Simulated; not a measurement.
Single-point calculation, with input and output: C2H8AlN

System: C2H8AlN.
Method: RKS PBE0-D4/def2-TZVPP.

The geometry is the reactant side of a reaction. The reaction was set up to form N2–H5 and to break Al1–N2 and C4–H5 (atoms counted from 1 in the order of the input); sticks are drawn by distance alone. The geometry comes from this level: PBE0-D4/def2-TZVP.

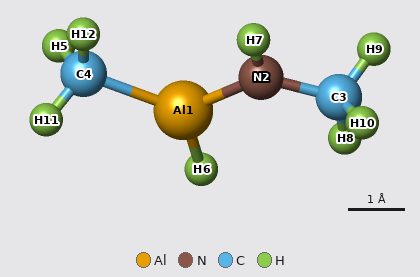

*The structure (ball-and-stick view, seen at a tilt; atoms are numbered from 1 in the order of the input). Sticks mark near contacts.*

Bond lengths as drawn: Al–C 1.95 Å, Al–H 1.59 Å, Al–N 1.77 Å, C–H 1.09 to 1.10 Å, C–N 1.45 Å and H–N 1.01 Å.

Results in brief

| quantity | value |
| --- | --- |
| outcome | converged |
| total energy | −10286.4721 eV |
| mean-field energy | −10286.3134 eV |
| dispersion energy | −0.1587 eV |
| SCF solution under orbital rotations | stable |
| HOMO | −6.69 eV |
| LUMO | −0.19 eV |
| hardware | 4 threads of Intel Xeon @ 2.50GHz, 180 GiB of memory available, shared host |
| wall time | 3.9 s (CPU time 13 s) |
| peak memory | 0.51 GiB |

Input
```yaml
crystal:
  periodic: [false, false, false]
  atoms:
    - {symbol: Al, position_ang: [-0.683551, 0.526603, -0.050408]}
    - {symbol: N, position_ang: [0.559520, -0.733925, -0.120698]}
    - {symbol: C, position_ang: [0.518958, -1.993246, -0.831566]}
    - {symbol: C, position_ang: [-0.364527, 2.144800, 0.990825]}
    - {symbol: H, position_ang: [-0.402444, 3.035054, 0.354517]}
    - {symbol: H, position_ang: [-2.013049, 0.238274, -0.870736]}
    - {symbol: H, position_ang: [1.428287, -0.612671, 0.378837]}
    - {symbol: H, position_ang: [-0.433477, -2.088628, -1.358964]}
    - {symbol: H, position_ang: [1.314339, -2.076725, -1.582308]}
    - {symbol: H, position_ang: [0.605117, -2.856559, -0.160396]}
    - {symbol: H, position_ang: [-1.135045, 2.278426, 1.757027]}
    - {symbol: H, position_ang: [0.605975, 2.138697, 1.493870]}
basis:
  gaussian: {orbitals: def2-TZVPP}
hamiltonian: {xc: pbe0, dispersion: d4}
output: {orbitals: {seedname: orbitals}}
```

Launch command:
```bash
dft run in.yaml --threads 4 --pin off --events-out ev --progress --plain --max-ram 9574MiB
```

Output
```
Functional definition: PBE0
  name "PBE0"
  cite "Adamo & Barone, J. Chem. Phys. 110, 6158 (1999) doi:10.1063/1.478522"
  cite "Perdew, Burke & Ernzerhof, Phys. Rev. Lett. 77, 3865 (1996) doi:10.1103/PhysRevLett.77.3865"
  parent pbe
  parameter a = 0.25
  parameter kappa = 0.804
  parameter beta = 0.06672455060314922
  exchange = (1 - a)*pbe_x(kappa = kappa, mu = beta*pi^2/3) + a*exact_x
  correlation = pbe_c(beta = beta)
1287 factors; their error is unknown
mean field evaluation 1: about -10273.0576 eV, gradient 7.9e1 eV
mean field evaluation 2: about -10253.8081 eV, gradient 1.1e2 eV
mean field evaluation 4: about -10286.1963 eV, gradient 7.0e0 eV
mean field evaluation 8: about -10286.3094 eV, gradient 6.7e-2 eV
mean field evaluation 16: about -10286.3134 eV, gradient 2.1e-5 eV
mean field -10286.31338298 eV, -378.0150445109 hartree, gradient 2.1e-5 eV, S^2 0.000000; 0 other end points of the search recorded, 0 dependent functions left out
reference -10286.31342076 eV, -378.0150458994 hartree; 20, 20 occupied and 227, 227 virtual orbitals, 1287 factors
Total energy: -10286.47211601 eV, -378.0208778423 hartree
```

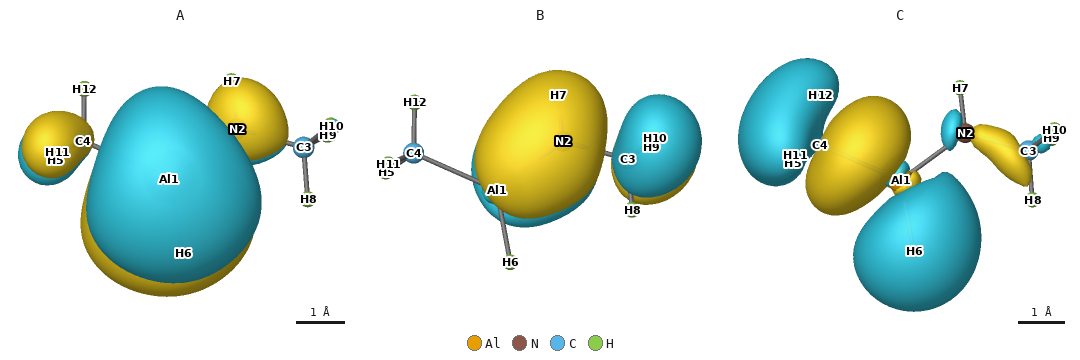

*Three frontier orbitals at ±0.06 Å⁻³ᐟ² (yellow and cyan are the two phases).*

C is the HOMO−1 (−7.89 eV). By Hirshfeld shares it lies mainly on C4 (35 %), Al1 (25 %) and H6 (25 %). B is the HOMO (−6.69 eV). A is the LUMO (−0.19 eV). It lies mainly on Al1 (70 %) and N2 (10 %). The HOMO–LUMO gap is 6.50 eV between the orbital energies.

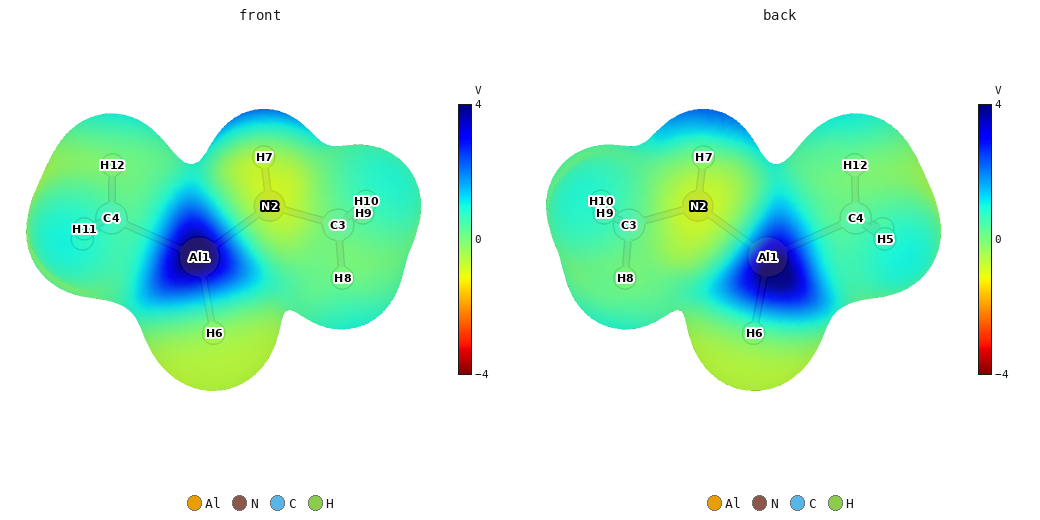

*The electrostatic potential painted on the density surface at 0.004 e/bohr³, seen face on and from behind; red is negative and blue positive.*

A positive charge is drawn to the negative regions and a negative charge to the positive ones.

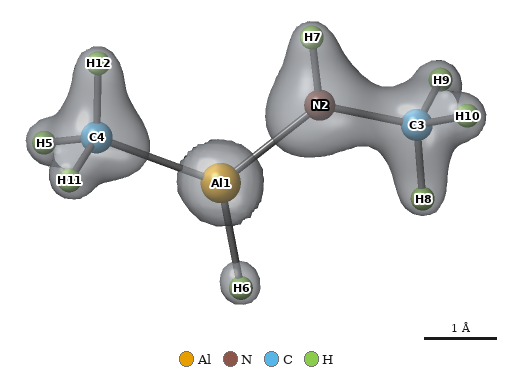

*Isosurface of the electron density at 1 e/Å³ (grey), seen at a tilt.*

At this value the surface falls into four separate pieces. It is pinched off along the Al–N (1.77 Å) and C–Al (1.95 Å) contacts. On the grid the lowest density along these lines, outside the cores, is 1.8 e/Å³ (C–N, 1.45 Å), 0.74 e/Å³ (Al–N, 1.77 Å), 0.62 e/Å³ (C–Al, 1.95 Å) and 2.3 e/Å³ (N–H, 1.01 Å).

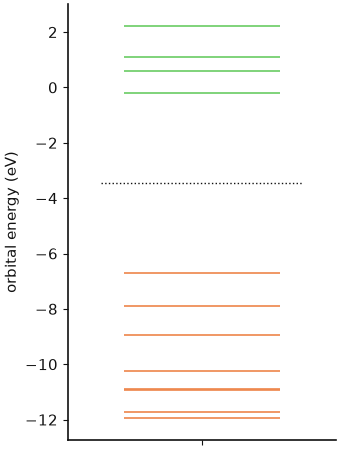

*Orbital energies near the frontier; the dotted line parts filled from empty levels, and levels within 0.02 eV of each other stand side by side.*

Highest filled −6.69 eV, lowest empty −0.19 eV, 6.50 eV apart.
